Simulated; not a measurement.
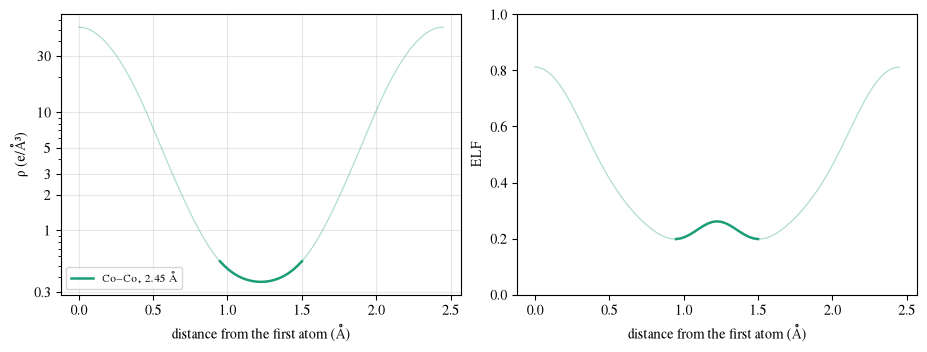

Figure 1: Co. Valence pseudo-density and electron localisation function along straight lines between neighbouring atoms. Thin, pale parts lie inside the atomic spheres.

Space group P6₃/mmc; a point of a scan over the structure, not its minimum; a structure from a database of computed crystals, not necessarily the ambient phase; changed on purpose from its base cell (mode 6 frozen in at +0.000 Å, equal normal strain along x, y and z +0.0167); computed pressure about −12 GPa in this cell; the SCF solution may not be the lowest one; PAW files of the earlier set (soft_1); spin-polarised.

Method: DFT LDA, scalar-relativistic, plane waves, PAW.

The density is the valence pseudo-density of a PAW calculation; it isn't the true density close to the nuclei.

```
Co
1.0
     2.46932    0.00000    0.00000
    -1.23466    2.13849    0.00000
     0.00000    0.00000    3.98318
Co
2
Direct
  0.66667 0.33333 0.25000
  0.33333 0.66667 0.75000
```

**What can be read from the curves?**

Co–Co (2.45 Å): the density is about 0.37 e/Å³ at the midpoint; the ELF is about 0.25 at the midpoint (no shared electron pair shows on this line).

Timing: the LDA single point behind this (2 atoms in its input) needed 35 s of wall time on 2 threads of Arm Neoverse N1, with a peak memory of 0.56 GiB. Command: `dft run input.yaml --threads 2 --pin off --max-ram 4096MiB --backend cpu --events-out ev --progress --plain --runs-dir out`. The host was shared, so the time is rough. The program was a development build.
